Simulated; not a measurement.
**LiMnO2: which magnetic order is lowest**

Wanted: the moments of LiMnO2 and the energy of each order that was tried.

Calculated with an electronic-structure code; LDA with U = 5.2 eV on Mn d; plane-wave spin-polarised DFT, collinear, default PAW files, self-consistent single point.

## 1. The structure

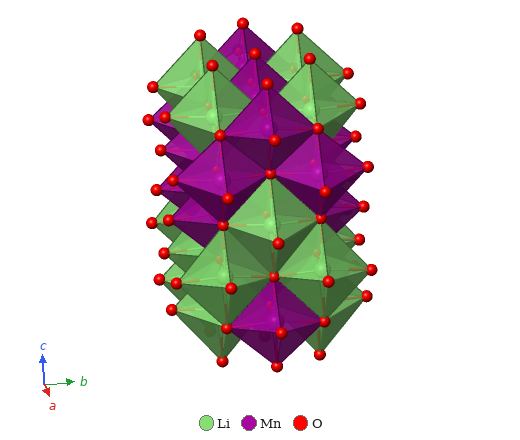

The cell as given, slightly off an axis (lithium green, manganese purple, oxygen red). 2×1×1 cells are drawn. This picture shows the conventional cell, with its axes. Some periodic images of atoms are drawn too.

Coordinates:

```cif
data_structure
_symmetry_space_group_name_H-M 'P 1'
_symmetry_Int_Tables_number 1
_cell_length_a 5.1175
_cell_length_b 5.1175
_cell_length_c 5.1175
_cell_angle_alpha 132.947
_cell_angle_beta 132.947
_cell_angle_gamma 68.738
_cell_volume 70.51
loop_
_atom_site_label
_atom_site_type_symbol
_atom_site_fract_x
_atom_site_fract_y
_atom_site_fract_z
_atom_site_occupancy
Li1 Li 0.25084 0.75084 0.50000 1
Li2 Li 0.50084 0.50084 0.00000 1
Mn3 Mn 0.75012 0.25012 0.50000 1
Mn4 Mn 0.00012 0.00012 0.00000 1
O5 O 0.23272 0.23272 0.00000 1
O6 O 0.76737 0.76737 0.00000 1
O7 O 0.51737 0.01737 0.50000 1
O8 O 0.98272 0.48272 0.50000 1
```

## 2. Run 1 (ferro ++)

The first start has every moment pointing the same way.

File input.yaml:

```yaml
crystal:
  lattice:
    - [-2.0427649393, 2.0427649393, 4.2240672666]
    - [2.0427649393, -2.0427649393, 4.2240672666]
    - [2.0427649393, 2.0427649393, -4.2240672666]
  atoms:
    - { symbol: Li, position: [0.25084443, 0.75084444, 0.5] }
    - { symbol: Li, position: [0.50084443, 0.50084443, 0.0] }
    - { symbol: Mn, position: [0.7501228, 0.2501228, 0.5], spin: 4.5 }
    - { symbol: Mn, position: [0.0001228, 0.0001228, 0.0], spin: 4.5 }
    - { symbol: O, position: [0.23271504, 0.23271504, 0.0] }
    - { symbol: O, position: [0.76736596, 0.76736596, 0.0] }
    - { symbol: O, position: [0.51736595, 0.01736595, 0.5] }
    - { symbol: O, position: [0.98271504, 0.48271504, 0.5] }
magnetization:
  spin_polarized: true
kpoints:
  mp_grid: { grid: [10, 10, 10] }
hamiltonian:
  xc: lda
  hubbard:
    sites: [{ species: Mn, l: d, u_eff: 5.2 }]
    projectors: ortho-atomic
scf:
  occupations: { method: fermi_dirac, width: 0.1 }
checkpoint:
  write: ground.run
  compress: false
  write_wavefunctions: false
  write_every: 100000
```

Command:

```bash
$ dft run input.yaml --threads 4 --pin off --max-ram 8192MiB --backend cpu --events-out ev --progress --plain --runs-dir out
```

Numbers of over 12 decimals in the logs are rounded to 6 here.

The log of the run:

```text
Engine: dft, aarch64-unknown-linux-gnu
Pseudopotentials: kind: paw
Pseudopotential: Li, paw, valence charge 3, recommended cutoff 420 eV (normal), Li.paw
Pseudopotential: Mn, paw, valence charge 15, recommended cutoff 420 eV (normal), Mn.paw
Pseudopotential: O, paw, valence charge 6, recommended cutoff 420 eV (normal), O.paw
Functional definition: SPW92
  exchange = slater_x
  correlation = pw_c
Crystal: 8 atoms, lattice volume = 70.506 Å³
Basis set: ecut = 420 eV, 1363 PW (Γ)
Bands: 43, of which v1, the nominal top of the filled ones, is band 30 counted from 1 (29 counted from 0)
Symmetry: 8 space group operations
Space group: I41md (ITA 109), of the structure as read, at distance tolerance 4.1e-5 Å
Magnetic group: BNS 109.239 (UNI 899), of the structure as read, at distance tolerance 4.1e-5 Å
k-points: 102 of 1000 (time reversal used)
Non-local potential: Li, projectors of the file, l = 0: 3, l = 1: 2, l = 2: 1
Non-local potential: Mn, projectors of the file, l = 0: 3, l = 1: 2, l = 2: 3, l = 3: 1
Non-local potential: O, projectors of the file, l = 0: 2, l = 1: 2, l = 2: 1
PAW form: soft (Blöchl's): semilocal exchange-correlation on the pseudo side does not see the compensation charge
PAW frozen core: Mn, regenerated for the run's functional, and the local potential with it (the file was generated under x = pbe(κ = 0.804, μ = 0.219515), c = pbe(β = 0.066725))
PAW frozen core: O, regenerated for the run's functional, and the local potential with it (the file was generated under x = pbe(κ = 0.804, μ = 0.219515), c = pbe(β = 0.066725))
PAW one-centre angular grid: Li, 110 points (default); XC on 64 Gauss nodes
PAW one-centre angular grid: Mn, 590 points (default); XC on 64 Gauss nodes
PAW one-centre angular grid: O, 110 points (default); XC on 64 Gauss nodes
Initial density: superposition of atomic densities (chi_scale 0.1, normalization cell, long waves kept (reshape's long-wave potential 0.01 eV rms))
Starting moments: Σ|m| = 9 μB on 2 of 8 sites
Initial wavefunctions: pseudopotential atomic-orbital guess
Functional: x = slater, c = lda
SCF iter   1: F=—  HF=-10309.474569 eV  |F-HF|=—  |Δ(HF+E_count)|=         —  Δρ=1.01e-1 (↑1.01e-1 ↓8.84e-2)  dr2=2.06e1  dr2_m=2.13e-1  M=8.003 μB ∫|m|=8.646 μB  β_m=1.00  ethr=3.10e-3  ⟨swp⟩=5.3  Hψ=30333  notcnv=0  defer=111
preconditioner: auto → Kerker (q_TF=auto, 2.656 Å⁻¹)  [metal: Δε(μ)=0.008 eV  Ē_g=13.508 eV  σ=0.100 eV  W_gap=0.02  n_scr=22 (ndim 8)  ℏωp=28.0 eV  f_vac=0.000  D(μ)=1.68/eV (n_scr^D=10)]
spin=Collinear: Kerker preconditioning applied to the charge; magnetization (m = ρ↑ − ρ↓) channel mixes plain (no charge-response kernel on spin).
SCF iter   2: F=—  HF=-10306.642902 eV  |F-HF|=—  |Δ(HF+E_count)|=    2.83e0  Δρ=4.16e-2 (↑4.16e-2 ↓1.72e-2)  dr2=1.89e0  dr2_m=1.81e-1  M=8.000 μB ∫|m|=8.943 μB  β_m=1.00  ethr=3.10e-3  ⟨swp⟩=2.8  Hψ=19337  notcnv=0  defer=811
SCF iter   3: F=—  HF=-10306.384333 eV  |F-HF|=—  |Δ(HF+E_count)|=   2.59e-1  Δρ=1.44e-2 (↑1.44e-2 ↓1.22e-2)  dr2=3.82e-1  dr2_m=8.02e-3  M=8.000 μB ∫|m|=8.944 μB  β_m=1.00  ethr=3.10e-3  ⟨swp⟩=2.5  Hψ=12746  notcnv=0  defer=811
SCF iter   4: F=—  HF=-10306.519096 eV  |F-HF|=—  |Δ(HF+E_count)|=   1.35e-1  Δρ=9.26e-3 (↑9.26e-3 ↓4.31e-3)  dr2=5.80e-2  dr2_m=6.34e-3  M=8.000 μB ∫|m|=8.906 μB  β_m=0.30  ethr=6.37e-4  ⟨swp⟩=2.5  Hψ=16631  notcnv=0  defer=811
Mixer restart at iter 4: flushing history
spin-set hold released at iteration 4 (site moments contracting): the magnetisation degrees of freedom join the quasi-Newton model from the next iteration; the mixer history was flushed
SCF iter   5: F=—  HF=-10306.574621 eV  |F-HF|=—  |Δ(HF+E_count)|=   5.55e-2  Δρ=7.16e-3 (↑7.16e-3 ↓3.11e-3)  dr2=3.40e-2  dr2_m=4.72e-3  M=8.000 μB ∫|m|=8.883 μB  β_m=0.65  ethr=9.66e-5  ⟨swp⟩=1.6  Hψ=9952  notcnv=0  defer=809
SCF iter   6: F=—  HF=-10306.642200 eV  |F-HF|=—  |Δ(HF+E_count)|=   6.76e-2  Δρ=2.65e-3 (↑2.65e-3 ↓1.12e-3)  dr2=2.35e-3  dr2_m=1.79e-3  M=8.000 μB ∫|m|=8.798 μB  β_m=0.82  ethr=5.66e-5  ⟨swp⟩=2.0  Hψ=13811  notcnv=0  defer=809
SCF iter   7: F=—  HF=-10306.644983 eV  |F-HF|=—  |Δ(HF+E_count)|=   2.78e-3  Δρ=1.54e-3 (↑1.54e-3 ↓1.11e-3)  dr2=3.16e-3  dr2_m=1.54e-4  M=8.000 μB ∫|m|=8.772 μB  β_m=0.74  ethr=3.91e-6  ⟨swp⟩=2.0  Hψ=16072  notcnv=0  defer=809
SCF iter   8: F=—  HF=-10306.644415 eV  |F-HF|=—  |Δ(HF+E_count)|=   5.69e-4  Δρ=5.20e-4 (↑5.20e-4 ↓1.61e-4)  dr2=1.33e-4  dr2_m=5.46e-5  M=8.000 μB ∫|m|=8.766 μB  β_m=0.79  ethr=3.91e-6  ⟨swp⟩=2.0  Hψ=14830  notcnv=0  defer=809
SCF iter   9: F=—  HF=-10306.644441 eV  |F-HF|=—  |Δ(HF+E_count)|=   2.63e-5  Δρ=1.33e-4 (↑8.34e-5 ↓1.33e-4)  dr2=2.06e-5  dr2_m=4.24e-6  M=8.000 μB ∫|m|=8.761 μB  β_m=0.83  ethr=2.22e-7  ⟨swp⟩=2.4  Hψ=13386  notcnv=0  defer=809
SCF iter  10: F=—  HF=-10306.644443 eV  |F-HF|=—  |Δ(HF+E_count)|=   1.80e-6  Δρ=5.11e-5 (↑5.11e-5 ↓2.95e-5)  dr2=3.54e-6  dr2_m=1.22e-7  M=8.000 μB ∫|m|=8.759 μB  β_m=0.91  ethr=3.43e-8  ⟨swp⟩=2.1  Hψ=13138  notcnv=0  defer=809
SCF iter  11: F=—  HF=-10306.644443 eV  |F-HF|=—  |Δ(HF+E_count)|=   3.44e-8  Δρ=2.05e-5 (↑2.05e-5 ↓1.51e-5)  dr2=7.53e-7  dr2_m=9.53e-9  M=8.000 μB ∫|m|=8.759 μB  β_m=0.96  ethr=5.90e-9  ⟨swp⟩=2.3  Hψ=11590  notcnv=0  defer=809
SCF iter  12: F=—  HF=-10306.644443 eV  |F-HF|=—  |Δ(HF+E_count)|=   1.56e-7  Δρ=1.37e-5 (↑1.37e-5 ↓9.09e-6)  dr2=3.33e-7  dr2_m=6.90e-9  M=8.000 μB ∫|m|=8.759 μB  β_m=0.86  ethr=1.25e-9  ⟨swp⟩=2.6  Hψ=13567  notcnv=0  defer=809
SCF iter  13: F=-10306.644442 eV  HF=-10306.644442 eV  |F-HF|=6.01e-8  |Δ(HF+E_count)|=   5.86e-8  Δρ=7.25e-6 (↑7.25e-6 ↓3.59e-6)  dr2=7.89e-8  dr2_m=3.37e-9  M=8.000 μB ∫|m|=8.759 μB  ethr=1.67e-10  ⟨swp⟩=1.0  Hψ=19661  notcnv=0
SCF 1 converged in 13 iterations: F = -10306.644442 eV  dr2 = 7.89e-8
  greatest PAW one-centre occupation: 1.003 electrons in one spin orbital (limit 2), on the Mn atom at site 3 (counted from 0), in its partial waves of l = 1
SCF converged after 13 iterations
Magnetization: 8.0000 μB (34.0000 up, 26.0000 down)
Absolute magnetization: 8.7748 μB (∫|ρ↑−ρ↓|, with the PAW one-centre terms)
Spin contamination: 0.3427 ħ² per cell (⟨S²⟩ above its minimum at these occupations)
Per-site moments (μB) at R_I (Å): [(0.00228992, 0.844605), (0.00228992, 0.844605), (3.558350, 0.810550), (3.558350, 0.810550), (-0.075089, 0.810550), (-0.074373, 0.811124), (-0.074373, 0.811124), (-0.075089, 0.810550)]
Free energy (F): -10306.644442 eV
Harris-Foulkes:  -10306.644442 eV  (|F-HF|=6.01e-8)
Internal energy: -10306.604265 eV  (E = F + TS)
E sigma→0 (E₀):  -10306.624354 eV
Entropy (-TS):   -0.040177 eV (-5.022 meV/atom)
Fermi energy:    9.973361 eV
--- Per-component energies (eV) ---
  E_band       = -751.297320
  E_kinetic    = 1340.464120
  E_local      = -5907.481302  (includes V_loc(G=0)·N_el)
  E_nonlocal   = 635.815539
  E_hartree    = 2327.620643
  E_xc         = -536.060292
  E_vxc        = -690.004388  (∫ρ·V_xc dr)
  E_hubbard    = 4.062069  (on-site DFT+U / exact-exchange correction)
  E_vhub       = -18.846446  (the Hubbard potential's part of the band-sum identity)
  E_paw        = -3111.886304  (= ΣΔE_a)
  E_vpaw       = -766.478411  (= ΣTr[D̂ρ^β])
  E_aug_tail   = 0.010067  (compensation charges beyond the density's cutoff)
  E_ewald      = -5060.304396
  E_core_change = 1.155592  (= ΣΔE_core)
  E_smearing   = -0.040177  (= −TS)
  E_closure    = 0.000000  (closes the sum)
  Σ components = -10306.644442   (vs F -10306.644442, Δ=0.00e0)
Occupation matrices written to <dir>
```

Elapsed: 26 s, on 4 threads of Arm Neoverse V1, shared host; peak memory 0.75 GiB.

Site moment by atom:

```
atom  site moment (μB)
 Li1              0.00
 Li2              0.00
 Mn3              3.56
 Mn4              3.56
  O5             -0.08
  O6             -0.07
  O7             -0.07
  O8             -0.08
```

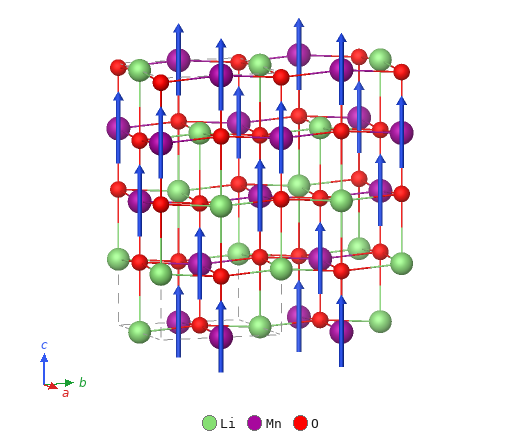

Site moment as arrows, the longest 3.56 μB. Up and down stand for the sign. Arrows give size and sign along the axis of quantisation, drawn up and down the page. 1×2×1 conventional cells are drawn. Some periodic images of atoms are drawn too.

The run ends ferromagnetic, with moments up to 3.56 μB.

## 3. Start 2: antiferro +−

Now an order with opposed moments, at the same cutoff and smearing.

To compare like with like, the orbital state of the lowest run so far is carried over.

input.yaml: that of step 2 with these lines changed.

```diff
@@ -9,3 +9,3 @@
     - { symbol: Mn, position: [0.7501228, 0.2501228, 0.5], spin: 4.5 }
-    - { symbol: Mn, position: [0.0001228, 0.0001228, 0.0], spin: 4.5 }
+    - { symbol: Mn, position: [0.0001228, 0.0001228, 0.0], spin: -4.5 }
     - { symbol: O, position: [0.23271504, 0.23271504, 0.0] }
@@ -21,3 +21,34 @@
   hubbard:
-    sites: [{ species: Mn, l: d, u_eff: 5.2 }]
+    occupation_matrices:
+      a2_more:
+        matrix:
+          - [0.7419, 0.0, 0.0, 0.0, 0.0]
+          - [0.0, 0.9969, 0.0, 0.0, 0.0]
+          - [0.0, 0.0, 0.9969, 0.0, 0.0]
+          - [0.0, 0.0, 0.0, 0.8873, 0.0]
+          - [0.0, 0.0, 0.0, 0.0, 0.998]
+      a2_less:
+        matrix:
+          - [0.2096, 0.0, 0.0, 0.0, 0.0]
+          - [0.0, 0.067, 0.0, 0.0, 0.0]
+          - [0.0, 0.0, 0.067, 0.0, 0.0]
+          - [0.0, 0.0, 0.0, 0.1602, 0.0]
+          - [0.0, 0.0, 0.0, 0.0, 0.0611]
+      a3_more:
+        matrix:
+          - [0.7419, 0.0, 0.0, 0.0, 0.0]
+          - [0.0, 0.9969, 0.0, 0.0, 0.0]
+          - [0.0, 0.0, 0.9969, 0.0, 0.0]
+          - [0.0, 0.0, 0.0, 0.8873, 0.0]
+          - [0.0, 0.0, 0.0, 0.0, 0.998]
+      a3_less:
+        matrix:
+          - [0.2096, 0.0, 0.0, 0.0, 0.0]
+          - [0.0, 0.067, 0.0, 0.0, 0.0]
+          - [0.0, 0.0, 0.067, 0.0, 0.0]
+          - [0.0, 0.0, 0.0, 0.1602, 0.0]
+          - [0.0, 0.0, 0.0, 0.0, 0.0611]
+    sites:
+      - { site: 2, l: d, u_eff: 5.2, starting_ns: [{ spin: up, occupation_matrix: a2_more }, { spin: down, occupation_matrix: a2_less }] }
+      - { site: 3, l: d, u_eff: 5.2, starting_ns: [{ spin: up, occupation_matrix: a3_less }, { spin: down, occupation_matrix: a3_more }] }
     projectors: ortho-atomic
@@ -25,2 +56,3 @@
   occupations: { method: fermi_dirac, width: 0.1 }
+  lower_state_search: "off"
 checkpoint:
```

The log of the run:

```text
[...]
Crystal: 8 atoms, lattice volume = 70.506 Å³
Basis set: ecut = 420 eV, 1363 PW (Γ)
Bands: 43, of which v1, the nominal top of the filled ones, is band 30 counted from 1 (29 counted from 0)
Symmetry: 4 space group operations
[...]
k-points: 171 of 1000 (time reversal used)
[...]
Starting moments: Σ|m| = 9 μB on 2 of 8 sites
Starting magnetic order: altermagnet, d-wave, planar spin-momentum locking; spin-degenerate planes through Γ normal to [1 -1 0], [1 1 2] of the run's lattice
[...]
SCF iter   1: F=—  HF=-10309.968738 eV  |F-HF|=—  |Δ(HF+E_count)|=         —  Δρ=1.01e-1 (↑1.01e-1 ↓1.01e-1)  dr2=2.39e1  dr2_m=2.40e-1  M=0.000 μB ∫|m|=8.227 μB  β_m=0.30  ethr=3.10e-3  ⟨swp⟩=5.2  Hψ=52281  notcnv=0  defer=181
[...]
SCF iter   8: F=—  HF=-10306.609040 eV  |F-HF|=—  |Δ(HF+E_count)|=   1.11e-3  Δρ=4.49e-4 (↑4.49e-4 ↓4.49e-4)  dr2=1.79e-4  dr2_m=7.73e-5  M=0.000 μB ∫|m|=8.652 μB  β_m=0.30  ethr=7.63e-7  ⟨swp⟩=2.0  Hψ=23202  notcnv=0  defer=2042
[...]
spin-set hold released at iteration 8 (settled: charge residual and site-moment steps within their bounds): the magnetisation degrees of freedom join the quasi-Newton model from the next iteration; the mixer history was flushed
SCF iter   9: F=—  HF=-10306.609466 eV  |F-HF|=—  |Δ(HF+E_count)|=   4.26e-4  Δρ=4.07e-4 (↑4.07e-4 ↓4.07e-4)  dr2=9.40e-5  dr2_m=7.40e-5  M=0.000 μB ∫|m|=8.650 μB  β_m=0.65  ethr=2.98e-7  ⟨swp⟩=2.0  Hψ=15164  notcnv=0  defer=2042
[...]
SCF iter  15: F=-10306.610175 eV  HF=-10306.610175 eV  |F-HF|=4.61e-9  |Δ(HF+E_count)|=   9.13e-9  Δρ=1.31e-6 (↑1.31e-6 ↓1.31e-6)  dr2=6.56e-9  dr2_m=1.72e-10  M=0.000 μB ∫|m|=8.639 μB  ethr=1.67e-10  ⟨swp⟩=2.0  Hψ=26400  notcnv=0
SCF 1 converged in 15 iterations: F = -10306.610175 eV  dr2 = 6.56e-9
[...]
SCF converged after 15 iterations
Magnetization: 0.0000 μB (30.0000 up, 30.0000 down)
Absolute magnetization: 8.6659 μB (∫|ρ↑−ρ↓|, with the PAW one-centre terms)
[...]
Per-site moments (μB) at R_I (Å): [(-0.00113928, 0.844605), (0.00113929, 0.844605), (3.529352, 0.810550), (-3.529351, 0.810550), (0.00886135, 0.810550), (0.00869665, 0.811124), (-0.00869658, 0.811124), (-0.00886129, 0.810550)]
Free energy (F): -10306.610175 eV
[...]
Internal energy: -10306.568293 eV  (E = F + TS)
E sigma→0 (E₀):  -10306.589234 eV
Entropy (-TS):   -0.041882 eV (-5.235 meV/atom)
Fermi energy:    9.971359 eV
[...]
--- Specified on-site occupations, and those of the state reported ---
  electrons in the specified blocks: 10.3718 specified, 10.3836 found
  site 3 (l=d) ↓: largest change of an orbital's occupation 0.0147; electrons 4.6210 specified, 4.6082 found; spectral distance 0.0148
  site 2 (l=d) ↑: largest change of an orbital's occupation 0.0147; electrons 4.6210 specified, 4.6082 found; spectral distance 0.0148
[...]
Occupation matrices written to <dir>
```

Wall time 48 s (4 threads); peak memory 1.1 GiB.

Site moment by atom:

```csv
atom,site moment (μB)
Li1,0.00
Li2,0.00
Mn3,3.53
Mn4,-3.53
O5,0.01
O6,0.01
O7,-0.01
O8,-0.01
```

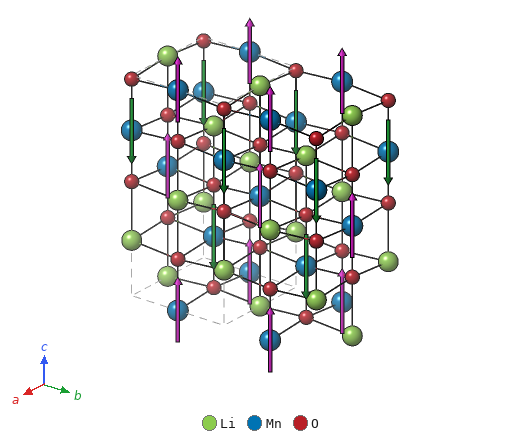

Site moment as arrows, the longest 3.53 μB. Up and down stand for the sign. Arrows give size and sign along the axis of quantisation, drawn up and down the page. The two directions have two colours. 1×2×1 conventional cells are drawn. Some periodic images of atoms are drawn too.

The run ends antiferromagnetic, with moments up to 3.53 μB, 4.28 meV an atom above the first run in free energy.

[end of part 1 of 2]

[Logs and program files are shortened in this print: banners, set-up blocks, solver, clock and traceback lines can be left out without a mark of their own.]

[Logs are printed without paths, hosts, clocks, repeated set-up lines and the standing remarks that a program may print on its own settings, such as how far it seeks lower states.]

[Hosts, paths, dates, database ids (printed as entryN), source tags and the programs' standing remarks are cut or masked in the printed files.]

[Where a cell is said to come from a database of computed structures, the database is the Materials Project.]
